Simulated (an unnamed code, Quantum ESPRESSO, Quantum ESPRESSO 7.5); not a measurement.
# Al(111) under a row of overlayers

Aim: how a monolayer of each of several elements shifts the work function of Al(111).

Method: plane-wave DFT, PBE, GBRV ultrasoft pseudopotentials (geometry by the unnamed code with PAW datasets; geometry under PBE), in Quantum ESPRESSO 7.5.

Experimental background.

“Properties of real metallic surfaces: Effects of density functional semilocality and van der Waals nonlocality” (2017, arxiv:1702.08515) quotes from earlier work for Al (clean (111) face): work function (clean (111) face) 4.32 eV.

### 1. Set-up

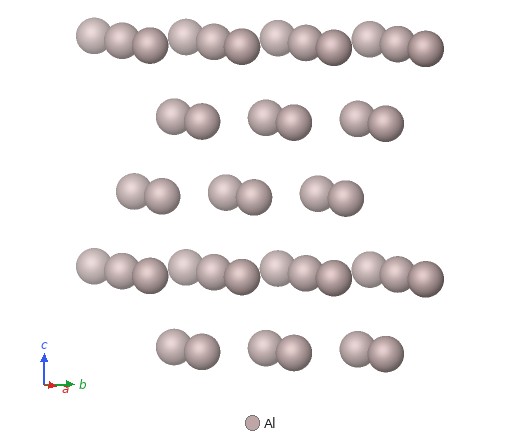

Start, viewed from the side, with the c axis up; aluminium light grey. 2×3×1 cells are drawn. Some periodic images of atoms are drawn too.

The cell holds 5 atoms: 5 Al. Its edges and angles: a = 2.864 Å, b = 2.864 Å, c = 25.353 Å, α = 90.0°, β = 90.0°, γ = 60.0°. It derives from Al. Vacuum lies along c.

This is the clean slab. Each overlayer is one atom a surface cell, set on the fcc site and held there by symmetry.

### 2. Relaxation with the unnamed code, clean face

A relaxation in the unnamed code fixes the structure of this slab for the runs on it.

Contents of input.yaml:

```yaml
crystal:
  lattice:
    - [2.8637824638, 0.0, 0.0]
    - [1.4318912319, 2.4801083646, 0.0]
    - [0.0, 0.0, 25.3530743609]
  atoms:
    - { symbol: Al, position: [0.6666666667, 0.6666666667, 0.315543586] }
    - { symbol: Al, position: [0.0, 0.0, 0.407771793] }
    - { symbol: Al, position: [0.3333333333, 0.3333333333, 0.5] }
    - { symbol: Al, position: [0.6666666667, 0.6666666667, 0.592228207] }
    - { symbol: Al, position: [0.0, 0.0, 0.684456414] }
kpoints:
  mp_grid: { grid: [12, 12, 1] }
hamiltonian:
  xc: pbe
scf:
  occupations: { method: fermi_dirac, width: 0.1 }
  convergence: { dr2_threshold: 1.0e-08 }
efield:
  axis: 3
  dipole_correction: true
  ramp_position: 0.97
  ramp_width: 0.04
relax:
  f_tol: 0.01
  constraints: [{ sites: [0, 1, 2] }]
output:
  write_potential: true
  write_density: true
  volumetric_format: npy
```

Command:

```sh
$ dft run input.yaml --threads 2 --pin off --max-ram 4096MiB --backend cpu --events-out ev --progress --plain --runs-dir out
```

Numbers of over 12 decimals in the logs are rounded to 6 here.

Log:

```text
Engine: dft, aarch64-unknown-linux-gnu
Pseudopotentials: kind: paw
Pseudopotential: Al, paw, valence charge 3, recommended cutoff 420 eV (normal), Al.paw
Functional definition: PBE
  parameter kappa = 0.804
  parameter beta = 0.066725
  exchange = pbe_x(kappa = kappa, mu = beta*pi^2/3)
  correlation = pbe_c(beta = beta)
Crystal: 5 atoms, lattice volume = 180.070 Å³
Basis set: ecut = 420 eV, 3541 PW (Γ), exchange–correlation on 40×40×360 points (8 copies of the dense FFT grid, shifted against one another)
Bands: 13, of which v1, the nominal top of the filled ones, is band 8 counted from 1 (7 counted from 0)
Symmetry: 6 space group operations
k-points: 19 of 144 (time reversal used)
Non-local potential: Al, projectors of the file, l = 0: 2, l = 1: 2, l = 2: 1
PAW form: soft (Blöchl's): semilocal exchange-correlation on the pseudo side does not see the compensation charge
PAW one-centre angular grid: Al, 110 points (default); XC on 64 Gauss nodes
Initial density: superposition of atomic densities (neutral atoms: chi_scale 0, normalization atom), corrected by the library's trained network
Initial wavefunctions: pseudopotential atomic-orbital guess
Functional: x = pbe(κ = 0.804, μ = 0.219515), c = pbe(β = 0.066725)
SCF iter   1: F=—  HF=-2686.826060 eV  |F-HF|=—  |Δ(HF+E_count)|=         —  Δρ=1.14e-3  dr2=3.70e-2  ethr=1.77e-3  p=0.000 e·Å  D=3.20e-4 V/Å  ΔV_dip=-0.01 eV  dr2_dipole=7.58e-5  V_vac-E_F(+/−)=3.97/3.98 eV  ⟨swp⟩=8.4  Hψ=2039  notcnv=0
efield: sawtooth ramp at fractional position 0.9700 (set: `efield.ramp_position`, or a place that a band, a saddle search or an elastic batch's reference lends), width 0.0400; the density the first Hamiltonian is built on has a dipole p = 0.000 e·Å; the dipole correction subtracts the counter field D = 3.20e-4 V/Å, which shifts the + side's vacuum level by -0.01 eV against the − side's; the planar-averaged density in the ramp window peaks in size at 9.1e-6 e/Å³
preconditioner: auto → LDOS  [metal: Δε(μ)=0.128 eV  Ē_g=6.771 eV  σ=0.100 eV  W_gap=0.31  n_scr=14 (ndim 8)  ℏωp=10.7 eV  f_vac=0.439  D(μ)=2.11/eV (n_scr^D=10)  β→1.0]
SCF iter   2: F=—  HF=-2686.824519 eV  |F-HF|=—  |Δ(HF+E_count)|=   1.54e-3  Δρ=3.28e-4  dr2=4.51e-4  ethr=2.47e-4  p=-0.000 e·Å  D=-6.21e-6 V/Å  ΔV_dip=0.00 eV  dr2_dipole=3.52e-6  V_vac-E_F(+/−)=4.11/4.10 eV  ⟨swp⟩=1.5  Hψ=438  notcnv=0  defer=5
SCF iter   3: F=—  HF=-2686.824647 eV  |F-HF|=—  |Δ(HF+E_count)|=   1.28e-4  Δρ=7.18e-5  dr2=9.28e-5  ethr=3.01e-6  p=0.000 e·Å  D=1.90e-5 V/Å  ΔV_dip=-0.00 eV  dr2_dipole=7.87e-9  V_vac-E_F(+/−)=4.12/4.12 eV  ⟨swp⟩=2.3  Hψ=440  notcnv=0  defer=5
SCF iter   4: F=—  HF=-2686.824624 eV  |F-HF|=—  |Δ(HF+E_count)|=   2.26e-5  Δρ=1.87e-5  dr2=5.79e-6  ethr=6.19e-7  p=0.000 e·Å  D=5.35e-6 V/Å  ΔV_dip=-0.00 eV  dr2_dipole=1.14e-8  V_vac-E_F(+/−)=4.12/4.12 eV  ⟨swp⟩=1.5  Hψ=271  notcnv=0  defer=5
SCF iter   5: F=—  HF=-2686.824625 eV  |F-HF|=—  |Δ(HF+E_count)|=   3.97e-7  Δρ=3.43e-6  dr2=5.19e-8  ethr=3.86e-8  p=0.000 e·Å  D=2.28e-6 V/Å  ΔV_dip=-0.00 eV  dr2_dipole=4.49e-10  V_vac-E_F(+/−)=4.12/4.12 eV  ⟨swp⟩=2.2  Hψ=334  notcnv=0  defer=5
SCF iter   6: F=-2686.824625 eV  HF=-2686.824625 eV  |F-HF|=4.81e-10  |Δ(HF+E_count)|=   1.41e-7  Δρ=1.10e-6  dr2=5.82e-9  ethr=6.67e-11  p=0.000 e·Å  D=7.51e-7 V/Å  ΔV_dip=-0.00 eV  dr2_dipole=3.64e-12  V_vac-E_F(+/−)=4.12/4.12 eV  ⟨swp⟩=9.9  Hψ=1666  notcnv=0
SCF 1 converged in 6 iterations: F = -2686.824625 eV  dr2 = 5.82e-9
  greatest PAW one-centre occupation: 0.462 electrons in one spin orbital (limit 2), on the Al atom at site 4 (counted from 0), in its partial waves of l = 0
relax step   1: F+E_penalty+E_count = -2686.82462478 eV  Δ(F+E_penalty+E_count) = +0.000e0 eV  max|allowed force component| = 7.746e-2 eV/Å  Δτ_max = 0.0000 Å  (6 SCF iters, accepted)
Initial density: handed on by an earlier stage of this run
Initial wavefunctions: those handed on with the density
iter 1 solved again at ethr=3.83e-5 eV; its pass at ethr=3.10e-3 eV (dr2=5.75e-3 eV) is discarded
SCF iter   1: F=—  HF=-2686.825877 eV  |F-HF|=—  |Δ(HF+E_count)|=         —  Δρ=4.63e-4  dr2=5.41e-3  ethr=3.83e-5  p=0.000 e·Å  D=7.50e-7 V/Å  ΔV_dip=-0.00 eV  dr2_dipole=1.30e-3  V_vac-E_F(+/−)=4.12/4.12 eV  ⟨swp⟩=1.2  Hψ=1038  notcnv=0  defer=5
efield: sawtooth ramp at fractional position 0.9700 (set: `efield.ramp_position`, or a place that a band, a saddle search or an elastic batch's reference lends), width 0.0400; the density the first Hamiltonian is built on has a dipole p = 0.000 e·Å; the dipole correction subtracts the counter field D = 7.50e-7 V/Å, which shifts the + side's vacuum level by -0.00 eV against the − side's; the planar-averaged density in the ramp window peaks in size at 3.6e-7 e/Å³
preconditioner: auto → LDOS  [metal: Δε(μ)=0.093 eV  Ē_g=6.757 eV  σ=0.100 eV  W_gap=0.23  n_scr=14 (ndim 8)  ℏωp=10.7 eV  f_vac=0.438  D(μ)=2.12/eV (n_scr^D=10)  β→1.0]
SCF iter   2: F=—  HF=-2686.825403 eV  |F-HF|=—  |Δ(HF+E_count)|=   4.75e-4  Δρ=3.17e-4  dr2=6.83e-4  ethr=3.61e-5  p=-0.000 e·Å  D=-1.12e-4 V/Å  ΔV_dip=0.00 eV  dr2_dipole=6.20e-6  V_vac-E_F(+/−)=4.12/4.12 eV  ⟨swp⟩=2.4  Hψ=369  notcnv=0  defer=5
SCF iter   3: F=—  HF=-2686.825333 eV  |F-HF|=—  |Δ(HF+E_count)|=   6.99e-5  Δρ=5.30e-5  dr2=3.00e-5  ethr=4.55e-6  p=0.000 e·Å  D=2.70e-4 V/Å  ΔV_dip=-0.01 eV  dr2_dipole=1.04e-6  V_vac-E_F(+/−)=4.11/4.12 eV  ⟨swp⟩=2.2  Hψ=388  notcnv=0  defer=5
SCF iter   4: F=—  HF=-2686.825291 eV  |F-HF|=—  |Δ(HF+E_count)|=   4.20e-5  Δρ=1.32e-5  dr2=7.38e-7  ethr=2.00e-7  p=0.000 e·Å  D=2.62e-4 V/Å  ΔV_dip=-0.01 eV  dr2_dipole=5.75e-8  V_vac-E_F(+/−)=4.11/4.12 eV  ⟨swp⟩=2.3  Hψ=392  notcnv=0  defer=5
SCF iter   5: F=—  HF=-2686.825292 eV  |F-HF|=—  |Δ(HF+E_count)|=   1.64e-6  Δρ=2.97e-6  dr2=3.64e-8  ethr=4.92e-9  p=0.000 e·Å  D=2.77e-4 V/Å  ΔV_dip=-0.01 eV  dr2_dipole=6.39e-11  V_vac-E_F(+/−)=4.11/4.12 eV  ⟨swp⟩=2.4  Hψ=386  notcnv=0  defer=5
SCF iter   6: F=-2686.825292 eV  HF=-2686.825292 eV  |F-HF|=3.97e-9  |Δ(HF+E_count)|=   3.42e-8  Δρ=6.91e-7  dr2=1.26e-9  ethr=6.67e-11  p=0.000 e·Å  D=2.78e-4 V/Å  ΔV_dip=-0.01 eV  dr2_dipole=3.16e-11  V_vac-E_F(+/−)=4.11/4.12 eV  ⟨swp⟩=9.3  Hψ=1584  notcnv=0
SCF 2 converged in 6 iterations: F = -2686.825292 eV  dr2 = 1.26e-9
relax step   2: F+E_penalty+E_count = -2686.82529234 eV  Δ(F+E_penalty+E_count) = -6.676e-4 eV  max|allowed force component| = 2.414e-2 eV/Å  Δτ_max = 0.0183 Å  (6 SCF iters, accepted)
SCF iter   1: F=—  HF=-2686.825424 eV  |F-HF|=—  |Δ(HF+E_count)|=         —  Δρ=1.11e-4  dr2=3.17e-4  ethr=1.90e-5  p=0.000 e·Å  D=2.78e-4 V/Å  ΔV_dip=-0.01 eV  dr2_dipole=7.61e-5  V_vac-E_F(+/−)=4.11/4.12 eV  ⟨swp⟩=2.5  Hψ=697  notcnv=0  defer=5
efield: sawtooth ramp at fractional position 0.9700 (set: `efield.ramp_position`, or a place that a band, a saddle search or an elastic batch's reference lends), width 0.0400; the density the first Hamiltonian is built on has a dipole p = 0.000 e·Å; the dipole correction subtracts the counter field D = 2.78e-4 V/Å, which shifts the + side's vacuum level by -0.01 eV against the − side's; the planar-averaged density in the ramp window peaks in size at 4.1e-7 e/Å³
preconditioner: auto → LDOS  [metal: Δε(μ)=0.090 eV  Ē_g=6.760 eV  σ=0.100 eV  W_gap=0.22  n_scr=14 (ndim 8)  ℏωp=10.7 eV  f_vac=0.439  D(μ)=2.14/eV (n_scr^D=10)  β→1.0]
SCF iter   2: F=—  HF=-2686.825397 eV  |F-HF|=—  |Δ(HF+E_count)|=   2.64e-5  Δρ=7.68e-5  dr2=3.83e-5  ethr=2.11e-6  p=0.000 e·Å  D=3.02e-4 V/Å  ΔV_dip=-0.01 eV  dr2_dipole=7.12e-8  V_vac-E_F(+/−)=4.11/4.12 eV  ⟨swp⟩=1.5  Hψ=444  notcnv=0  defer=5
SCF iter   3: F=—  HF=-2686.825360 eV  |F-HF|=—  |Δ(HF+E_count)|=   3.70e-5  Δρ=1.18e-5  dr2=1.48e-6  ethr=2.55e-7  p=0.000 e·Å  D=2.18e-4 V/Å  ΔV_dip=-0.01 eV  dr2_dipole=7.20e-8  V_vac-E_F(+/−)=4.12/4.12 eV  ⟨swp⟩=2.4  Hψ=394  notcnv=0  defer=5
SCF iter   4: F=—  HF=-2686.825359 eV  |F-HF|=—  |Δ(HF+E_count)|=   9.96e-7  Δρ=2.85e-6  dr2=3.60e-8  ethr=9.88e-9  p=0.000 e·Å  D=2.19e-4 V/Å  ΔV_dip=-0.01 eV  dr2_dipole=2.57e-9  V_vac-E_F(+/−)=4.12/4.12 eV  ⟨swp⟩=2.3  Hψ=385  notcnv=0  defer=5
SCF iter   5: F=-2686.825359 eV  HF=-2686.825359 eV  |F-HF|=2.47e-9  |Δ(HF+E_count)|=   2.90e-8  Δρ=7.34e-7  dr2=1.76e-9  ethr=6.67e-11  p=0.000 e·Å  D=2.15e-4 V/Å  ΔV_dip=-0.01 eV  dr2_dipole=6.79e-12  V_vac-E_F(+/−)=4.12/4.12 eV  ⟨swp⟩=9.4  Hψ=1552  notcnv=0
SCF 3 converged in 5 iterations: F = -2686.825359 eV  dr2 = 1.76e-9
relax step   3: F+E_penalty+E_count = -2686.82535927 eV  Δ(F+E_penalty+E_count) = -6.693e-5 eV  max|allowed force component| = 6.446e-4 eV/Å  Δτ_max = 0.0038 Å  (5 SCF iters, accepted)
NSCF: frozen V_eff on 19 k-points
the band table was solved once a step of the walk had ended and its energy, with any forces and stress, was formed, with the checks that follow a solve (2343 applications of the Hamiltonian). They found nothing against the state; the energy, forces and stress were not computed again (output.eigenvalues in the input reference)
WARN: The output density's exchange-correlation potential varies sharply where the density is thin. Do not read a vacuum level from v_tot or v_xc, or from such a field of the output density. On a cell that repeats whose density bears no net charge and no dipole along the vacuum's axis use v_es (v_loc + v_h of the components); under efield.dipole_correction with no amplitude use v_es + v_field, which holds any externa [...]
SCF converged after 5 iterations
Free energy (F): -2686.825359 eV
Harris-Foulkes:  -2686.825359 eV  (|F-HF|=2.47e-9)
Internal energy: -2686.756086 eV  (E = F + TS)
E sigma→0 (E₀):  -2686.790723 eV
Entropy (-TS):   -0.069273 eV (-13.855 meV/atom)
Fermi energy:    1.465533 eV
Dipole field:    D = 0.000211 V/Å  (p = 0.000210 e·Å, saw-weighted, corrected)
Work function:   Φ+ = 4.1155 eV   Φ− = 4.1208 eV
Levels:          The Fermi level and band energies are counted from a zero that moves with the ramp; work functions are not
--- Per-component energies (eV) ---
  E_band       = -41.031386
  E_kinetic    = 109.612306
  E_local      = -3487.417356  (includes V_loc(G=0)·N_el)
  E_nonlocal   = 51.955049
  E_hartree    = 1722.258931
  E_xc         = -196.263795
  E_vxc        = -141.551363  (∫ρ·V_xc dr)
  E_paw        = -2336.482296  (= ΣΔE_a)
  E_vpaw       = -18.147027  (= ΣTr[D̂ρ^β])
  E_aug_tail   = -0.000011  (compensation charges beyond the density's cutoff)
  E_efield     = 0.000000  (sawtooth field / dipole correction)
  E_vefield    = -0.000806  (∫n·V_field dr)
  E_ewald      = 1449.581085
  E_smearing   = -0.069273  (= −TS)
  E_closure    = 0.000000  (closes the sum)
  Σ components = -2686.825359   (vs F -2686.825359, Δ=0.00e0)
--- Forces (eV/Å), atoms counted from 1 ---
  atom   1  Al     0.00000000     0.00000000    -0.05532792
  atom   2  Al     0.00000000     0.00000000     0.07598101
  atom   3  Al    -0.00000000     0.00000000    -0.02100335
  atom   4  Al    -0.00000000    -0.00000000    -0.00029237
  atom   5  Al    -0.00000000    -0.00000000     0.00064456
  max |Σ_I F_I| component: 1.93e-6 eV/Å
--- Band table (eV; the first three rows and the last of 19) ---
  k-point 0: bands = [... 4 lower, -4.1557, -2.1057, 0.3065, 2.6626, 4.4940, 5.4646, 5.7282, 7.2196, ... 1 higher]
  k-point 1: bands = [... 4 lower, -3.9918, -1.9493, 0.4624, 2.8160, 4.6516, 5.6270, 5.8909, 7.3702, ... 1 higher]
  k-point 2: bands = [... 4 lower, -3.5021, -1.4811, 0.9256, 3.2616, 5.0930, 6.0709, 6.3305, 6.7648, ... 1 higher]
  k-point 18: bands = [... 4 lower, -0.9265, -0.9179, -0.1041, -0.0942, 0.4034, 1.1825, 2.1224, 2.1330, ... 1 higher]
--- Relaxed structure (3 steps of the walk, 3 accepted, 0 SCFs on fresh bases) ---
  F+E_penalty+E_count = -2686.82535927 eV   max|allowed force component| = 6.446e-4 eV/Å
  atoms:
    - { symbol: Al, position: [0.666667, 0.666667, 0.315543586] }
    - { symbol: Al, position: [0.0, 0.0, 0.407771793] }
    - { symbol: Al, position: [0.333333, 0.333333, 0.5] }
    - { symbol: Al, position: [0.666667, 0.666667, 0.591899] }
    - { symbol: Al, position: [3.742622955816833e-19, 0, 0.685028] }
```

Wall time 5.3 s (2 threads of Arm Neoverse V2, shared host); peak memory 0.35 GiB; 9.9 s of CPU time.

Step by step:

| step | energy less that of the first step (eV) | largest force component (eV/Å) |
| --- | --- | --- |
| 1 | 0.0000 | 0.0775 |
| 2 | -0.0007 | 0.0241 |
| 3 | -0.0007 | 0.0006 |

Forces are held to the 6 operations that the run works with; a distortion that breaks them can't arise in this run.

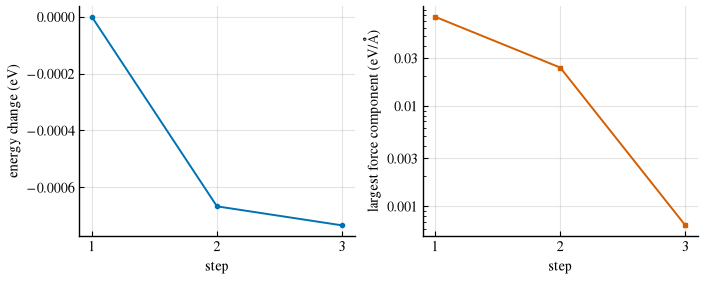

Energy and largest force along the relaxation.

The atoms that moved most (Å):

| atom | dx | dy | dz | length |
| --- | --- | --- | --- | --- |
| Al5 | 0.000 | 0.000 | 0.014 | 0.014 |
| Al4 | 0.000 | 0.000 | -0.008 | 0.008 |

The relaxed structure:

```xyz
5
Lattice="2.8638 0.0000 0.0000 1.4319 2.4801 0.0000 0.0000 0.0000 25.3531" Properties=species:S:1:pos:R:3
Al    2.8638    1.6534    8.0000
Al    0.0000    0.0000   10.3383
Al    1.4319    0.8267   12.6765
Al    2.8638    1.6534   15.0065
Al    0.0000    0.0000   17.3676
```

 Held were the atoms numbered 1, 2 and 3; the forces quoted are those on the free ones.

Numbers from this step:

```
free energy                     : -2686.8254 eV
energy at zero smearing         : -2686.7907 eV
smearing term TS                : 0.06927 eV
Fermi energy                    : 1.466 eV
symmetry operations             : 6
work function of the upper face : 4.115 eV
work function of the lower face : 4.121 eV
dipole along the normal         : 2.10e-4 e·Å
```

(Part 1 of 7 ends here.)

[Logs are printed without paths, hosts, clocks, repeated set-up lines and the standing remarks that a program may print on its own settings, such as how far it seeks lower states.]

[Hosts, paths, dates, database ids (printed as entryN), source tags and the programs' standing remarks are cut or masked in the printed files.]

[Maps of the electrostatic potential energy from the unnamed code leave out the sawtooth potential of an applied field or a dipole correction, so their vacuum need not be flat; planar profiles and work functions include it.]
